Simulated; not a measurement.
# Run report: HBr, geometry relaxation

The run: geometry relaxation of HBr. Method and program: RKS PBE0-D4/def2-TZVP.

Figures and captions count atoms from 1; the log counts them from 0 in places.

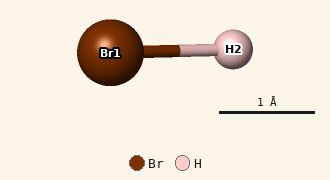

Figure 1. The structure as given in the input (ball-and-stick view, seen at a tilt; atoms are numbered from 1 in the order of the input). Bond lengths as drawn: Br–H 1.44 Å.

**Input file**
```yaml
crystal:
  periodic: [false, false, false]
  atoms:
    - {symbol: Br, position_ang: [0.730263, -2.443481, -1.486001]}
    - {symbol: H, position_ang: [0.116039, -1.474402, -0.616683]}
basis:
  gaussian: {orbitals: def2-TZVP}
hamiltonian: {xc: pbe0, dispersion: d4}
relax: {f_tol: 0.005, max_steps: 200}
```

Run on 4 threads of Arm Neoverse V1, 23 GiB of memory available, shared host.

Launched with:
```bash
dft run in.yaml --threads 4 --pin off --events-out ev --progress --plain --max-ram 9574MiB
```

**Log**
```
Functional definition: PBE0
  name "PBE0"
  cite "Adamo & Barone, J. Chem. Phys. 110, 6158 (1999) doi:10.1063/1.478522"
  cite "Perdew, Burke & Ernzerhof, Phys. Rev. Lett. 77, 3865 (1996) doi:10.1103/PhysRevLett.77.3865"
  parent pbe
  parameter a = 0.25
  parameter kappa = 0.804
  parameter beta = 0.06672455060314922
  exchange = (1 - a)*pbe_x(kappa = kappa, mu = beta*pi^2/3) + a*exact_x
  correlation = pbe_c(beta = beta)
457 factors; their error is unknown
mean field evaluation 1: about -70054.0235 eV, gradient 6.5e0 eV
mean field evaluation 2: about -70054.0882 eV, gradient 3.7e0 eV
mean field evaluation 4: about -70054.1281 eV, gradient 6.9e-2 eV
mean field evaluation 8: about -70054.5683 eV, gradient 2.7e-3 eV
mean field -70054.56825406 eV, -2574.4578986448 hartree, gradient 1.2e-5 eV, S^2 0.000000; 0 other end points of the search recorded, 0 dependent functions left out
the calculation of the forces begins
reference -70054.56827135 eV, -2574.4578992804 hartree; 18, 18 occupied and 36, 36 virtual orbitals, 457 factors
relax step   1: F+E_penalty+E_count = -70054.57377964 eV  Δ(F+E_penalty+E_count) = +0.000e0 eV  max|allowed force component| = 3.166e-1 eV/Å  Δτ_max = 0.0000 Å  (23 SCF iters, accepted)
these checks for a lower state are left out or cut short: starts, cluster_reference, orbital_swaps, neighbouring_geometries, increment
457 factors; their error is unknown
mean field evaluation 16: about -70054.1321 eV, gradient 9.4e-4 eV
mean field -70054.57266447 eV, -2574.4580607244 hartree, gradient 9.2e-6 eV, S^2 0.000000; 0 other end points of the search recorded, 0 dependent functions left out
the calculation of the forces begins
reference -70054.57268175 eV, -2574.4580613594 hartree; 18, 18 occupied and 36, 36 virtual orbitals, 457 factors
relax step   2: F+E_penalty+E_count = -70054.57818479 eV  Δ(F+E_penalty+E_count) = -4.405e-3 eV  max|allowed force component| = 5.222e-2 eV/Å  Δτ_max = 0.0080 Å  (29 SCF iters, accepted)
these checks for a lower state are left out or cut short: starts, cluster_reference, orbital_swaps, neighbouring_geometries, increment
457 factors; their error is unknown
mean field -70054.57278215 eV, -2574.4580650489 hartree, gradient 9.1e-6 eV, S^2 0.000000; 0 other end points of the search recorded, 0 dependent functions left out
the calculation of the forces begins
reference -70054.57279942 eV, -2574.4580656838 hartree; 18, 18 occupied and 36, 36 virtual orbitals, 457 factors
relax step   3: F+E_penalty+E_count = -70054.57830145 eV  Δ(F+E_penalty+E_count) = -1.167e-4 eV  max|allowed force component| = 8.302e-4 eV/Å  Δτ_max = 0.0015 Å  (29 SCF iters, accepted)
457 factors; their error is unknown
mean field evaluation 32: about -70054.1322 eV, gradient 1.2e-4 eV
```

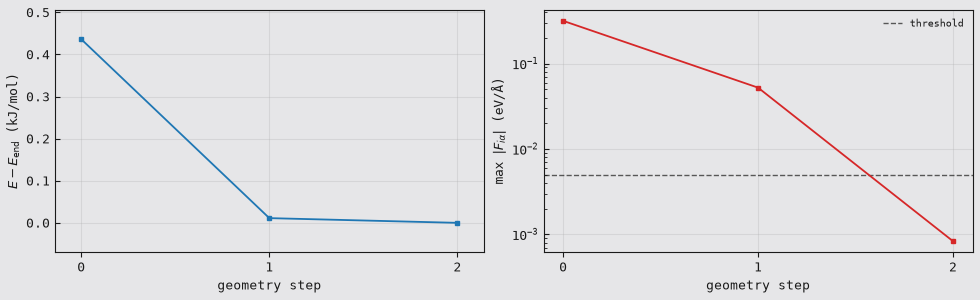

Figure 2. Progress of the relaxation, step by step (the first geometry is step 0 here and step 1 in the log). The largest moves after the best rigid fit, 0.009 Å, are those of Br1 and H2. By element the largest moves are H 0.009 Å, Br 0.009 Å. Among the contacts that change: Br1–H2 1.439 → 1.421 Å. Over 2 geometry steps the energy falls by 0.44 kJ/mol. Largest force component: 0.32 eV/Å at the start, 0.00083 eV/Å at the end. (Atoms are counted from 1 in the order of the input.)

```
mean field -70054.57278215 eV, -2574.4580650489 hartree, gradient 9.1e-6 eV, S^2 0.000000; 1 other end points of the search recorded, 0 dependent functions left out
the calculation of the forces begins
reference -70054.57279942 eV, -2574.4580656838 hartree; 18, 18 occupied and 36, 36 virtual orbitals, 457 factors
Total energy: -70054.57831873 eV, -2574.4582685145 hartree
Atom 0 at     0.726214    -2.437093    -1.480270 Å, force     0.000526    -0.000830    -0.000745 eV/Å
Atom 1 at     0.120088    -1.480790    -0.622414 Å, force    -0.000526     0.000830     0.000745 eV/Å
Dipole moment:    -0.084629     0.133521     0.119776 e Å
```

**Trajectory as extended XYZ (Å, eV, eV/Å), 3 frames, from step=1 to step=3**
```
2
Properties=species:S:1:pos:R:3:forces:R:3 step=1 energy=-70054.57378
Br    0.7303   -2.4435   -1.4860   -0.2006   0.3166   0.2840
H     0.1160   -1.4744   -0.6167    0.2006  -0.3166  -0.2840
2
Properties=species:S:1:pos:R:3:forces:R:3 step=2 energy=-70054.57819
Br    0.7269   -2.4381   -1.4812   -0.0331   0.0522   0.0468
H     0.1194   -1.4798   -0.6215    0.0331  -0.0522  -0.0468
2
Properties=species:S:1:pos:R:3:forces:R:3 step=3 energy=-70054.57830
Br    0.7262   -2.4371   -1.4803    0.0005  -0.0008  -0.0007
H     0.1201   -1.4808   -0.6224   -0.0005   0.0008   0.0007
```

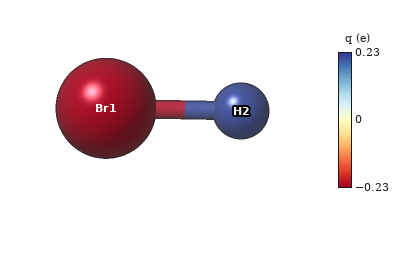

Figure 3. Mulliken charges, as the colour of each atom (ball-and-stick view, seen at a tilt; atoms are numbered from 1 in the order of the input; Mulliken charges depend strongly on the basis). By element: Br −0.22 and H +0.22 e.

**Results in brief**

- outcome: converged
- total energy: −70054.5783 eV
- mean-field energy: −70054.5728 eV
- dispersion energy: −0.0055 eV
- SCF solution under orbital rotations: stable
- largest force (length of the vector) at the end: 0.001 eV/Å
- dipole moment: 0.95 D
- wall time: 1 s (CPU time 3 s)
- peak memory: 0.46 GiB
